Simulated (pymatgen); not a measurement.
# SiN₂H₆F₆ seen with X-rays and with neutrons

SiN₂H₆F₆ (space group Pbca, No. 61), with a = 7.646 Å, b = 8.634 Å and c = 7.676 Å (computed by DFT). Both patterns were computed from this one structure by kinematic theory, for Mo Kα radiation (0.7107 Å) and neutrons of 1.225 Å (nuclear scattering alone). The axis Q = 4π sin θ/λ doesn’t depend on the wavelength, so lines of the same planes stand at the same place.

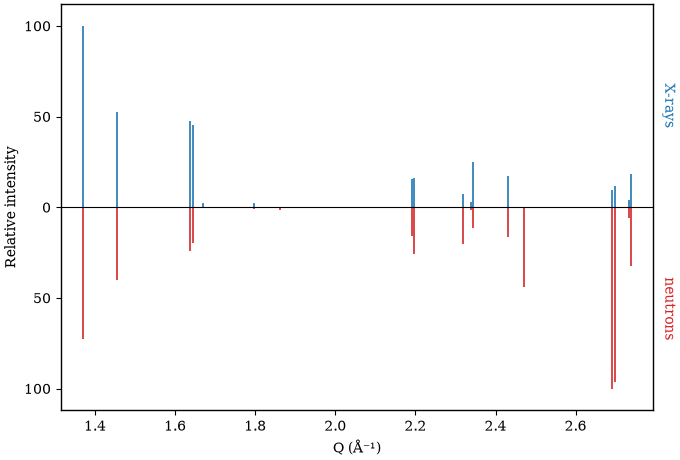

In the range that both cover, (111) (d = 4.589 Å) is the strongest line with X-rays and (113) (d = 2.336 Å) with neutrons. (113) goes from 9 % with X-rays to 100 % with neutrons. (111) goes from 100 % with X-rays to 73 % with neutrons. X-rays scatter from electrons, so Si with 14 of them outweighs H with 1, and the atoms' scattering falls off towards high Q. Neutrons scatter from nuclei, without such a fall-off, and with scattering lengths that have nothing to do with the number of electrons: 4.1 fm for Si, 5.7 fm for F, 9.4 fm for N and −3.7 fm for H. The negative sign of H means a phase opposite to that of the other nuclei. Both patterns are scaled to their strongest line in the range shown; lines under about 0.5 % are missing. The run says nothing on whether this crystal structure is the stable one.

Run times and hardware (pymatgen, SiH6N2F6), all on 1 thread of Arm Neoverse N1, shared host:

| run | wall time |
| --- | --- |
| X-ray powder pattern | 2.3 s |
| neutron powder pattern | 2.3 s |
